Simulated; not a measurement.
# From PBE to G0W0: CsPbI2Br (P4/mmm)

How far does one-shot GW move the PBE gap of CsPbI2Br (P4/mmm)?

Calculated with an electronic-structure code; PBE, then G0W0 on it, plane waves, PAW.

**1. Starting point**

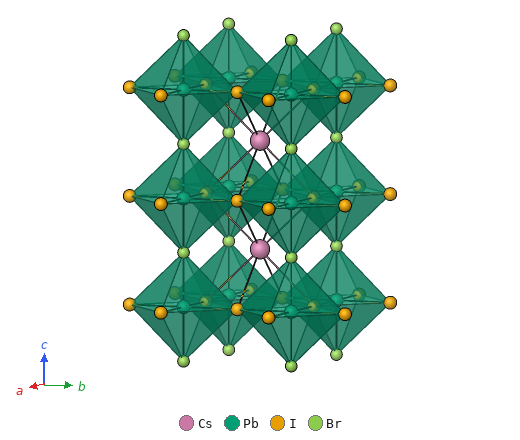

Start, viewed slightly off an axis; caesium pink, lead teal, iodine orange, bromine green. 1×1×2 cells are drawn. Some periodic images of atoms are drawn too.

The cell and positions are those that the Materials Project relaxed with its own functionals (PBE, PBE+U or r2SCAN), kept fixed. Spin-orbit coupling is left out unless a step names it.

**2. Bands along the symmetry lines**

Levels along a band path and on the mesh show where this functional puts the band edges.

This step: DFT, PBE, plane waves, PAW; PAW set soft_1.

input.yaml reads:

```yaml
crystal:
  lattice:
    - [6.375296, 0.0, 0.0]
    - [0.0, 6.375296, 0.0]
    - [0.0, 0.0, 5.96222]
  atoms:
    - { symbol: Cs, position: [0.5, 0.5, 0.5] }
    - { symbol: Pb, position: [0.0, 0.0, 0.0] }
    - { symbol: I, position: [0.0, 0.5, 0.0] }
    - { symbol: I, position: [0.5, 0.0, 0.0] }
    - { symbol: Br, position: [0.0, 0.0, 0.5] }
kpoints:
  mp_grid: { grid: [4, 4, 4] }
  band_path:
    path:
      - [[0.0, 0.0, 0.0], [0.0, 0.5, 0.0], [0.5, 0.5, 0.0], [0.0, 0.0, 0.0], [0.0, 0.0, 0.5], [0.0, 0.5, 0.5], [0.5, 0.5, 0.5], [0.0, 0.0, 0.5]]
      - [[0.0, 0.5, 0.0], [0.0, 0.5, 0.5]]
      - [[0.5, 0.5, 0.0], [0.5, 0.5, 0.5]]
    npoints: 10
hamiltonian:
  xc: pbe
  pseudopotentials: { kind: paw, paw: { folder: soft_1 } }
scf:
  occupations: { method: fermi_dirac, width: 0.02 }
  n_extra_bands: 5
output:
  eigenvalues: true
  forces: true
  stress: true
  write_density: true
  write_potential: true
  elf: true
  volumetric_format: npy
```

On the command line:

```
dft run input.yaml --threads 2 --pin off --max-ram 92160MiB --backend cuda --events-out ev --progress --plain --runs-dir out --devices 1 --max-vram 13GiB
```

Numbers of over 12 decimals in the logs are rounded to 6 here.

What it wrote:

```text
scf.n_extra_bands = 5 over 32 filled bands (N_el = 64.0): the run solves 37 bands
GPUs: using 1 of 1 available (devices: 1).
Engine: dft, x86_64-unknown-linux-gnu
Pseudopotentials: kind: paw
Pseudopotential: Cs, paw, valence charge 9, recommended cutoff 420 eV (normal), soft_1/Cs.paw
Pseudopotential: Pb, paw, valence charge 14, recommended cutoff 420 eV (normal), soft_1/Pb.paw
Pseudopotential: I, paw, valence charge 17, recommended cutoff 420 eV (normal), soft_1/I.paw
Pseudopotential: Br, paw, valence charge 7, recommended cutoff 420 eV (normal), soft_1/Br.paw
Functional definition: PBE
  parameter kappa = 0.804
  parameter beta = 0.066725
  exchange = pbe_x(kappa = kappa, mu = beta*pi^2/3)
  correlation = pbe_c(beta = beta)
device memory: the entry about to start is reckoned to put 2.6 GiB on a device that reports 52.4 GiB free (of which the cap on the GPU budget leaves the run 13.0 GiB)
GPU FFT provider: cuFFT
GPU libraries: cuBLAS 13.8.2, cuFFT 12.4.0, cuSOLVER 12.3.4
Crystal: 5 atoms, lattice volume = 242.331 Å³
Basis set: ecut = 420 eV, 4695 PW (Γ), exchange–correlation on 90×90×80 points (8 copies of the dense FFT grid, shifted against one another)
Bands: 37, of which v1, the nominal top of the filled ones, is band 32 counted from 1 (31 counted from 0)
Symmetry: 16 space group operations
Space group: P4/mmm (ITA 123), of the structure as read, at distance tolerance 6.2e-5 Å
k-points: 18 of 64
Non-local potential: Cs, projectors of the file, l = 0: 3, l = 1: 2, l = 2: 2, l = 3: 2
Non-local potential: Pb, projectors of the file, l = 0: 2, l = 1: 2, l = 2: 2, l = 3: 1
Non-local potential: I, projectors of the file, l = 0: 2, l = 1: 2, l = 2: 2, l = 3: 1
Non-local potential: Br, projectors of the file, l = 0: 2, l = 1: 2, l = 2: 2
PAW form: soft (Blöchl's): semilocal exchange-correlation on the pseudo side does not see the compensation charge
PAW one-centre angular grid: Cs, 194 points (default); XC on 64 Gauss nodes
PAW one-centre angular grid: Pb, 590 points (default); XC on 64 Gauss nodes
PAW one-centre angular grid: I, 590 points (default); XC on 64 Gauss nodes
PAW one-centre angular grid: Br, 110 points (default); XC on 64 Gauss nodes
Initial density: superposition of atomic densities (chi_scale 0.1, normalization cell, long waves kept (reshape's long-wave potential 0.01 eV rms))
Initial wavefunctions: pseudopotential atomic-orbital guess
GPU buffer pool allocated for 81000 grid points (all kernels)
GPU transforms: local potential and band sums: pruned to the plane-wave sphere, on 45×45×40
Functional: x = pbe(κ = 0.804, μ = 0.219515), c = pbe(β = 0.066725)
SCF iter   1: F=—  HF=-35395.668234 eV  |F-HF|=—  |Δ(HF+E_count)|=         —  Δρ=1.89e-2  dr2=2.41e0  ethr=3.10e-3  ⟨swp⟩=9.1  Hψ=3080  notcnv=0
preconditioner: auto → Resta (q_TF=auto, 2.185 Å⁻¹)  ε∞=3.2  [insulator: Δε(μ)=1.456 eV  Ē_g=8.729 eV  σ=0.020 eV  W_gap=1.00  n_scr=32 (ndim 8)  ℏωp=13.1 eV  f_vac=0.067  D(μ)=0.00/eV (n_scr^D=0)  ε∞_Penn≈3.2]
SCF iter   2: F=—  HF=-35394.888855 eV  |F-HF|=—  |Δ(HF+E_count)|=   7.79e-1  Δρ=9.87e-3  dr2=8.60e-1  ethr=3.10e-3  ⟨swp⟩=3.4  Hψ=923  notcnv=0  defer=18
SCF iter   3: F=—  HF=-35394.500478 eV  |F-HF|=—  |Δ(HF+E_count)|=   3.88e-1  Δρ=2.58e-3  dr2=3.07e-2  ethr=1.34e-3  ⟨swp⟩=4.9  Hψ=1487  notcnv=0  defer=17
SCF iter   4: F=—  HF=-35394.493860 eV  |F-HF|=—  |Δ(HF+E_count)|=   6.62e-3  Δρ=9.90e-4  dr2=4.12e-3  ethr=4.80e-5  ⟨swp⟩=4.9  Hψ=1490  notcnv=0  defer=18
SCF iter   5: F=—  HF=-35394.493922 eV  |F-HF|=—  |Δ(HF+E_count)|=   6.23e-5  Δρ=2.16e-4  dr2=1.93e-4  ethr=6.43e-6  ⟨swp⟩=2.3  Hψ=1238  notcnv=0  defer=18
SCF iter   6: F=—  HF=-35394.494110 eV  |F-HF|=—  |Δ(HF+E_count)|=   1.88e-4  Δρ=5.64e-5  dr2=1.22e-5  ethr=3.02e-7  ⟨swp⟩=2.0  Hψ=945  notcnv=0  defer=18
SCF iter   7: F=—  HF=-35394.494224 eV  |F-HF|=—  |Δ(HF+E_count)|=   1.14e-4  Δρ=1.83e-5  dr2=1.35e-6  ethr=1.91e-8  ⟨swp⟩=2.2  Hψ=1126  notcnv=0  defer=18
SCF iter   8: F=-35394.494225 eV  HF=-35394.494225 eV  |F-HF|=7.74e-8  |Δ(HF+E_count)|=   8.57e-7  Δρ=4.33e-6  dr2=5.87e-8  ethr=1.56e-10  ⟨swp⟩=18.3  Hψ=6186  notcnv=0
SCF 1 converged in 8 iterations: F = -35394.494225 eV  dr2 = 5.87e-8
  greatest PAW one-centre occupation: 0.999 electrons in one spin orbital (limit 2), on the I atom at site 3 (counted from 0), in its partial waves of l = 2
device memory: the entry about to start is reckoned to put 2.1 GiB on a device that reports 50.4 GiB free (of which the cap on the GPU budget leaves the run 13.0 GiB)
NSCF: frozen V_eff on 93 k-points
SCF converged after 8 iterations
Free energy (F): -35394.494225 eV
Harris-Foulkes:  -35394.494225 eV  (|F-HF|=7.74e-8)
Internal energy: -35394.494225 eV  (E = F + TS)
E sigma→0 (E₀):  -35394.494225 eV
Fermi energy:    4.418566 eV
--- Per-component energies (eV) ---
  E_band       = -1027.026789
  E_kinetic    = 884.052603
  E_local      = -7381.482607  (includes V_loc(G=0)·N_el)
  E_nonlocal   = 610.518679
  E_hartree    = 3201.087612
  E_xc         = -798.743271
  E_vxc        = -606.919028  (∫ρ·V_xc dr)
  E_paw        = -27332.319648  (= ΣΔE_a)
  E_vpaw       = -935.356740  (= ΣTr[D̂ρ^β])
  E_aug_tail   = -0.004993  (compensation charges beyond the density's cutoff)
  E_ewald      = -4577.602600
  E_smearing   = -0.000000  (= −TS)
  E_closure    = -0.000000  (closes the sum)
  Σ components = -35394.494225   (vs F -35394.494225, Δ=0.00e0)
--- Forces (eV/Å), atoms counted from 1 ---
  atom   1  Cs    -0.00000000    -0.00000000    -0.00000000
  atom   2  Pb     0.00000000    -0.00000000    -0.00000000
  atom   3  I      0.00000000     0.00000000     0.00000000
  atom   4  I      0.00000000    -0.00000000    -0.00000000
  atom   5  Br    -0.00000000    -0.00000000     0.00000000
  max |Σ_I F_I| component: 4.02e-29 eV/Å
--- Stress (GPa, compression-positive) ---
        0.377521       0.000000       0.000000
        0.000000       0.377521       0.000000
        0.000000       0.000000       0.264193
  P = ⅓ Tr σ = 0.3397 GPa (3.397 kbar)
--- Band table (eV; the first three rows and the last of 18) ---
  k-point 0: bands = [... 28 lower, 2.3743, 2.3880, 2.4144, 2.4144, 6.8354, 7.7221, 8.1263, 8.3196, ... 1 higher]
  k-point 1: bands = [... 28 lower, 2.2603, 2.2860, 2.3719, 2.3719, 7.4548, 7.8590, 8.1635, 8.5445, ... 1 higher]
  k-point 2: bands = [... 28 lower, 2.1912, 2.3319, 2.3319, 2.5231, 6.2434, 8.5647, 8.5771, 8.8794, ... 1 higher]
  k-point 17: bands = [... 28 lower, 2.6859, 2.6859, 2.8301, 3.6904, 5.1606, 5.1606, 5.3402, 7.8631, ... 1 higher]
```

Run time: 11 s. Hardware: 1 × NVIDIA H100 80GB HBM3 (shared by 6 runs) with 2 threads of AMD EPYC 7R13 (Zen 3), shared host; peak memory 1.1 GiB; 17 s of CPU time.

In the SCF lines HF is the Harris–Foulkes energy and dr2 the Hartree energy of the density residual, in eV; the loop may stop once dr2 is under the threshold and the program's other checks hold. Hψ counts applications of the Hamiltonian.

This step gave:

```yaml
pressure: 0.3397 GPa
filled_bands: 32
gap: 1.470 eV
valence_top_at: A
conduction_bottom_at: A
least_direct_gap: 1.470 eV
```

Over mesh and path the gap is 1.470 eV, direct, at k = (0.500, 0.500, 0.500).

The electronic bands at the labelled points (eV, zero at the top of the highest nominally filled band):

```tsv
point	band 29	band 30	band 31	band 32	band 33	band 34	band 35	band 36
Γ	-1.32	-1.30	-1.28	-1.28	3.14	4.03	4.44	4.63
X	-1.54	-1.47	-1.37	-0.94	2.25	4.42	4.98	4.99
M	-1.53	-1.42	-0.88	-0.50	1.91	1.91	4.78	5.29
Γ	-1.32	-1.30	-1.28	-1.28	3.14	4.03	4.44	4.63
Z	-1.50	-1.36	-1.36	-1.17	2.55	4.87	4.89	5.19
R	-1.66	-1.64	-1.03	-0.50	1.89	2.15	4.83	5.12
A	-1.00	-1.00	-0.86	0.00	1.47	1.47	1.65	4.17
Z	-1.50	-1.36	-1.36	-1.17	2.55	4.87	4.89	5.19
jump to X	-1.54	-1.47	-1.37	-0.94	2.25	4.42	4.98	4.99
R	-1.66	-1.64	-1.03	-0.50	1.89	2.15	4.83	5.12
jump to M	-1.53	-1.42	-0.88	-0.50	1.91	1.91	4.78	5.29
A	-1.00	-1.00	-0.86	0.00	1.47	1.47	1.65	4.17
```

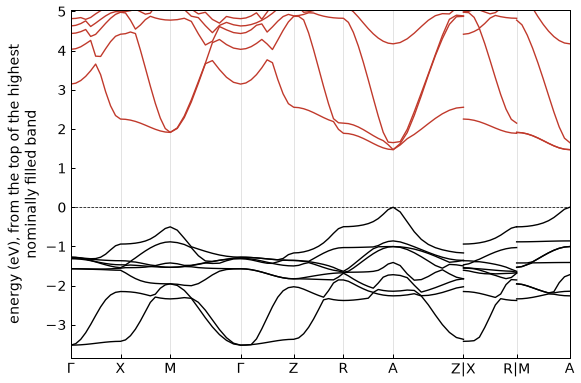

Electronic bands along the path; lines of filled and empty bands in two colours.

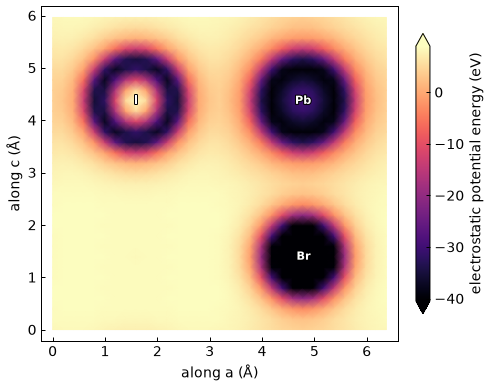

Electrostatic potential energy in the ac plane at fractional y = 0.000, with atoms of Pb and I and Br within 0.2 Å of it. With pseudopotentials it is smooth inside the atoms' cores, unlike the true potential. The map starts off the cell's origin, so that atoms lie inside it.

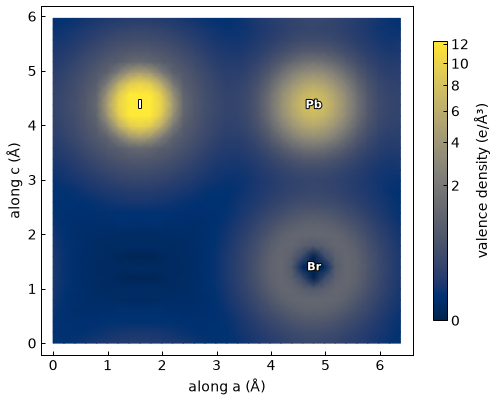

Valence density in the ac plane at fractional y = 0.000, with atoms of Pb and I and Br within 0.2 Å of it. It is the smooth field of the valence electrons, not physical close to the nuclei. The map starts off the cell's origin, so that atoms lie inside it. The colour scale is stretched toward low values.

**3. G0W0 on the 4×4×4 mesh**

G0W0 replaces the xc potential by a self-energy built once from the orbitals of the start. Levels are corrected in the window of bands that the input names, at points of the mesh.

This step: G0W0 on PBE, plane waves, PAW; PAW set soft_1.

input.yaml, the sections that differ from step 2:

```yaml
kpoints:
  mp_grid: { grid: [4, 4, 4] }
scf:
  occupations: { method: fixed }
gw:
  n_empty_bands: 1010
  ecut_chi: 150.0
  qp_bands: [v2, c2]
  qp_kpoints: band_edges
  screening: { model: contour_deformation }
# crystal, hamiltonian: as in step 2
# output: removed
```

What it wrote:

```text
GPUs: using 1 of 1 available (devices: 1).
[...]
GPU FFT provider: cuFFT
GPU libraries: cuBLAS 13.8.2, cuFFT 12.4.0, cuSOLVER 12.3.4
Crystal: 5 atoms, lattice volume = 242.331 Å³
Basis set: ecut = 420 eV, 4695 PW (Γ)
Bands: 39, of which v1, the nominal top of the filled ones, is band 32 counted from 1 (31 counted from 0)
Symmetry: 16 space group operations
[...]
k-points: 18 of 64
[...]
GPU buffer pool allocated for 81000 grid points (all kernels)
[...]
SCF iter   1: F=—  HF=-35395.667878 eV  |F-HF|=—  |Δ(HF+E_count)|=         —  Δρ=1.89e-2  dr2=2.42e0  ethr=3.10e-3  ⟨swp⟩=5.5  Hψ=2572  notcnv=0  defer=73
[...]
SCF iter   8: F=-35394.494324 eV  HF=-35394.494323 eV  |F-HF|=7.03e-8  |Δ(HF+E_count)|=   1.52e-6  Δρ=4.81e-6  dr2=6.59e-8  ethr=1.56e-10  ⟨swp⟩=13.9  Hψ=4188  notcnv=0
SCF 1 converged in 8 iterations: F = -35394.494324 eV  dr2 = 6.59e-8
[...]
NSCF: frozen V_eff on 18 k-points
the band table was solved once the SCF had ended and its energy, with any forces and stress, was formed, with the checks that follow a solve (3091 applications of the Hamiltonian). They found nothing against the state; the energy, forces and stress were not computed again (output.eigenvalues in the input reference)
[...]
G₀W₀ screening: q 1/18
[... further progress lines ...]
SCF converged after 8 iterations
Free energy (F): -35394.494324 eV
[...]
Internal energy: -35394.494324 eV  (E = F + TS)
E sigma→0 (E₀):  -35394.494324 eV
Fermi energy:    3.690427 eV
[...]
--- Band table (eV; the first three rows and the last of 18) ---
  k-point 0: bands = [... 28 lower, 2.3743, 2.3880, 2.4144, 2.4144, 6.8355, 7.7222, 8.1266, 8.3196, ... 3 higher]
  k-point 1: bands = [... 28 lower, 2.2603, 2.2860, 2.3719, 2.3719, 7.4548, 7.8590, 8.1637, 8.5445, ... 3 higher]
  k-point 2: bands = [... 28 lower, 2.1912, 2.3319, 2.3319, 2.5231, 6.2434, 8.5647, 8.5772, 8.8794, ... 3 higher]
  k-point 17: bands = [... 28 lower, 2.6859, 2.6859, 2.8301, 3.6904, 5.1606, 5.1606, 5.3401, 7.8631, ... 3 higher]
--- G₀W₀: contour deformation, 7 samples at zero and on the imaginary axis and 2 off it, 64 q-points, 1010 empty bands' worth ---
  eigenvalues of the whole cell's RPA ε∞ on this k-mesh (on a slab, of 1 + 4πα/V) = 5.1723, 6.8529, 6.8529; static W/v taken at q = 0 is 0.160218
  bands read: the sum over 1042 bands ends inside a degenerate multiplet in 1 slot, whose members it reads at an even weight; the widest, k=2: bands 1042 to 1043 (counted from 1) at 1/2 each
  gw.qp_kpoints: band_edges: 7 of 18 stored k-points solved, in 1 pass; an edge of the gap read off the rows below is read off those points alone
    valence top: of the k-points left out ik 7 came nearest to being solved in a further pass, in band 32 (counted from 1, as in the quasiparticle table): it holds the edge there only if its correction is more favourable than any solved in that band by at least 0.843 eV; those differ by 0.308 eV
    conduction bottom: of the k-points left out ik 7 came nearest to being solved in a further pass, in band 33 (counted from 1, as in the quasiparticle table): it holds the edge there only if its correction is more favourable than any solved in that band by at least 0.573 eV; those differ by 0.052 eV
    ik  band        ε_KS         Σx   Σc(E_QP)       V_xc       Z   E_QP_lin       E_QP  E_QP is
     0    31      2.4144   -17.1440     2.0338   -13.9987  0.7369     1.2553     1.3029  root
     0    32      2.4144   -17.1440     2.0338   -13.9987  0.7369     1.2553     1.3029  root
     0    33      6.8355    -3.5747    -3.2363    -6.9382  0.8128     6.9630     6.9627  root
     0    34      7.7222    -3.2001    -3.2164    -6.6509  0.8096     7.9578     7.9566  root
     8    31      2.6603   -18.2172     2.2422   -14.8291  0.7354     1.4646     1.5144  root
     8    32      3.1932   -17.9397     0.9729   -16.1116  0.7567     2.3185     2.3380  root
     8    33      5.5786    -8.6948    -3.2998   -12.1726  0.7733     5.7572     5.7566  root
     8    34      5.8372    -8.5765    -3.4210   -12.2127  0.7729     6.0535     6.0525  root
    13    31      2.6002   -17.3289     2.0556   -14.1361  0.7386     1.4136     1.4629  root
    13    32      2.8949   -17.1149     1.0173   -15.2238  0.7553     1.9995     2.0211  root
    13    33      5.5923    -8.8457    -3.2769   -12.2986  0.7727     5.7689     5.7683  root
    13    34      7.0734    -9.1381    -3.7063   -13.0650  0.7516     7.2956     7.2940  root
    14    31      2.6725   -18.2093     2.2285   -14.8355  0.7358     1.4776     1.5272  root
    14    32      3.2723   -17.7519     0.8551   -16.0624  0.7584     2.4199     2.4379  root
    14    33      5.3841    -8.5622    -3.2473   -11.9750  0.7758     5.5502     5.5497  root
    14    34      5.5962    -8.3156    -3.3412   -11.8545  0.7766     5.7948     5.7940  root
    15    31      2.8067   -17.2681     1.9057   -14.2424  0.7431     1.6411     1.6866  root
    15    32      3.1895   -17.1169     0.8154   -15.4444  0.7607     2.3131     2.3324  root
    15    33      5.6016    -8.8528    -3.2728   -12.3046  0.7724     5.7814     5.7807  root
    15    34      5.6016    -8.8528    -3.2728   -12.3046  0.7724     5.7814     5.7807  root
    16    31      2.8184   -17.3013     1.9018   -14.2796  0.7432     1.6532     1.6985  root
    16    32      3.2890   -17.0605     0.7103   -15.5145  0.7622     2.4355     2.4533  root
    16    33      5.3913    -8.6339    -3.2321   -12.0324  0.7754     5.5582     5.5577  root
    16    34      5.3913    -8.6339    -3.2321   -12.0324  0.7754     5.5582     5.5577  root
    17    31      2.8301   -17.3351     1.8977   -14.3177  0.7433     1.6653     1.7105  root
    17    32      3.6904   -17.6692     0.5563   -16.3098  0.7649     2.8720     2.8873  root
    17    33      5.1606    -8.2088    -3.2247   -11.5958  0.7791     5.3234     5.3228  root
    17    34      5.1606    -8.2088    -3.2247   -11.5958  0.7791     5.3234     5.3228  root
```

It took 2.8 min on 1 × NVIDIA H100 80GB HBM3 (shared by 6 runs) with 2 threads; peak memory 6 GiB.

Numbers from this step:

```
bands summed                                    : 1042
RPA ε∞ on this mesh (eigenvalues)               : 5.172, 6.853, 6.853
plane waves in the screening matrix             : 995
q-points in the mesh                            : 64
G0W0 gap over the corrected points              : 2.436 eV
k of the valence top                            : -0.5, -0.5, -0.5
k of the conduction bottom                      : -0.5, -0.5, -0.5
starting gap on the mesh                        : 1.470 eV
Z at the valence top                            : 0.7649
Z at the conduction bottom                      : 0.7791
least direct G0W0 gap over the corrected points : 2.436 eV
```

Over 7 of 18 irreducible mesh points the G0W0 gap is 2.436 eV, direct, at k = (-0.500, -0.500, -0.500). The PBE gap of this run on the mesh is 1.470 eV. The two states that bound the G0W0 gap lie that far apart at the start, so the correction of the gap is 2.436 − 1.470 = +0.966 eV.

Labels follow the order of the start: v1 is the top filled band, c1 the lowest empty one; levels that stay degenerate share a row, the window can cut a multiplet, doubted levels are not marked in this list, bands outside the window were not corrected, and the list may be a part of the corrected levels. Levels before and after the correction, in eV, zero at the valence-band top of each column:

```tsv
	conduction bottom	valence top
Kohn-Sham	1.47	0.00
G0W0	2.44	0.00
```

```tsv
	level	occupation	energy (eV)
Kohn-Sham	(-0.5 -0.5 -0.5) v2	2	-0.860
Kohn-Sham	(-0.5 -0.5 -0.5) v1	2	0.000
Kohn-Sham	(-0.5 -0.5 -0.5) c1-c2	0	1.470
G0W0	(-0.5 -0.5 -0.5) v2	2	-1.177
G0W0	(-0.5 -0.5 -0.5) v1	2	0.000
G0W0	(-0.5 -0.5 -0.5) c1-c2	0	2.436
```

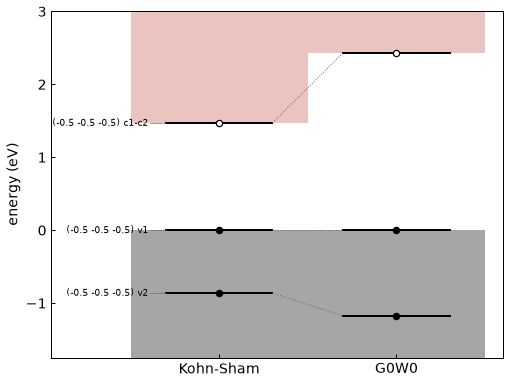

Levels before and after the correction. Shaded: valence and conduction bands. Filled marks are occupied levels, open marks empty ones.

The parts of the quasiparticle energy for the two states that bound the G0W0 gap, in eV on the run's own scale (QP = start + Σx + Σc − Vxc, with Σc at the quasiparticle energy):

```tsv
edge	k	band	start	Σx	Σc	Vxc	Z	QP
valence top	(-0.500, -0.500, -0.500)	32	3.690	−17.669	0.556	−16.310	0.765	2.887
conduction bottom	(-0.500, -0.500, -0.500)	33	5.161	−8.209	−3.225	−11.596	0.779	5.323
```

(Continued in part 2 of 2.)

[Paths, hosts, dates, memory and timing lines, banners, echoed tables and standing remarks are left out of the program output.]

[Logs are printed without paths, hosts, clocks, repeated set-up lines and the standing remarks that a program may print on its own settings, such as how far it seeks lower states.]

[Runs of the session that timed out or met a known fault of the program may be left out.]

[Cells called generated may have been cut or substituted from an entry of the Crystallography Open Database or the Materials Project.]

[Hosts, paths, dates, database ids (printed as entryN), source tags and the programs' standing remarks are cut or masked in the printed files.]

[Where an RPA ε∞ is given, it is that of the G0W0 mesh and is not shown converged in it. Names of k-points follow the symmetry that the program found, which can be lower than the space group named. Band edges on a path are those of the sampled points; other points can move an edge, and change direct to indirect where valleys lie close.]

[Hybrid gaps are those of their k-mesh and are not shown converged in it.]
